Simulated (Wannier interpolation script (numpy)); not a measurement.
# Fe: anomalous Hall effect against filling

Fe, cubic, space group Im3̄m (No. 229); a = 2.840 Å. The ferromagnetic state has a spin moment of 2.21 μB an atom. The sum runs over 154 × 154 × 154 k-points of a Wannier model, built from a PBEsol run with spin–orbit coupling in Quantum ESPRESSO on 7 × 7 × 7 points, with Fermi occupations at 300 K. Moments lie along a cube edge. The conductivity is counted along the magnetisation, which points against the majority spins.

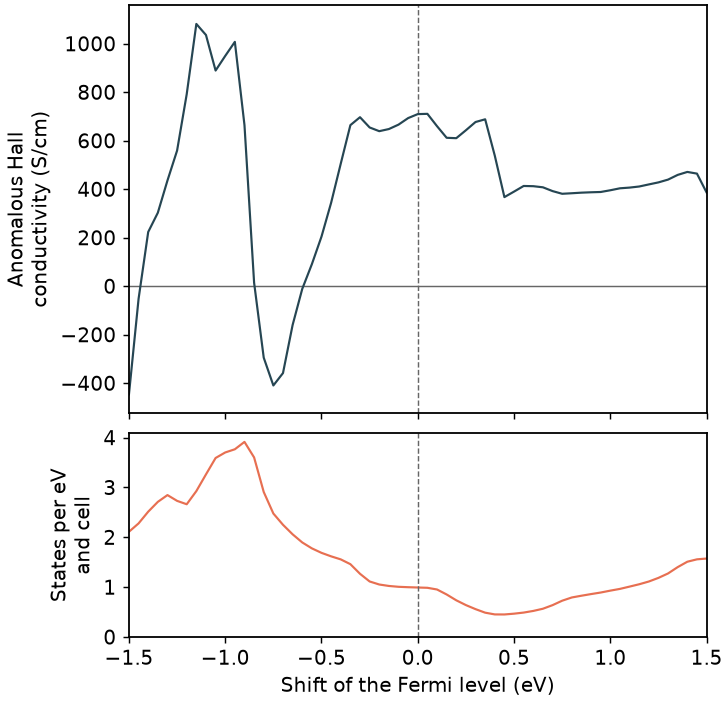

## Questions

1. How large is the anomalous Hall conductivity at the Fermi level?
2. Does the sign change within the plot, and where?
3. Would a small change of filling matter?

## Answers

1. 710 S/cm.
2. Yes, at about −1.45, −0.85 and −0.60 eV.
3. Not much: within ±0.1 eV the value runs from 660 to 711 S/cm.

The unnamed code, with its own potentials, gives 704 S/cm for the same cell. Small kinks in the curve can come from the finite mesh. About 1030 S/cm is measured for bulk iron, as quoted by X. Wang and co-workers, arXiv:0708.0858 (2007), who compute 753 S/cm with moments along a cube edge. The value here has the measured sign and is 0.7 times the measured size. Moving along the axis means filling or emptying the same bands, so it only hints at what an alloy would do. What impurities add to the effect isn't part of this sum.

Measured cost of this study's runs, whether or not they are used above (PBEsol, spin-orbit, Fe, 1 atom, cutoff 1047.6 eV), on shared hosts:

| program | run | k-mesh | hardware | wall time |
| --- | --- | --- | --- | --- |
| Quantum ESPRESSO's pw.x | SCF | 10×10×10 | 4 MPI ranks of Arm Neoverse N1 | 40 s |
| Quantum ESPRESSO's pw.x | states at fixed density | 7×7×7 | 4 MPI ranks of Arm Neoverse N1 | 2 min |
| Wannier interpolation script | sums over meshes up to 154×154×154 | 7×7×7 | 4 threads of Arm Neoverse N1 | 2.9 min |

Each time is that of one step. Some steps read the files of earlier runs, which need not all be listed here.
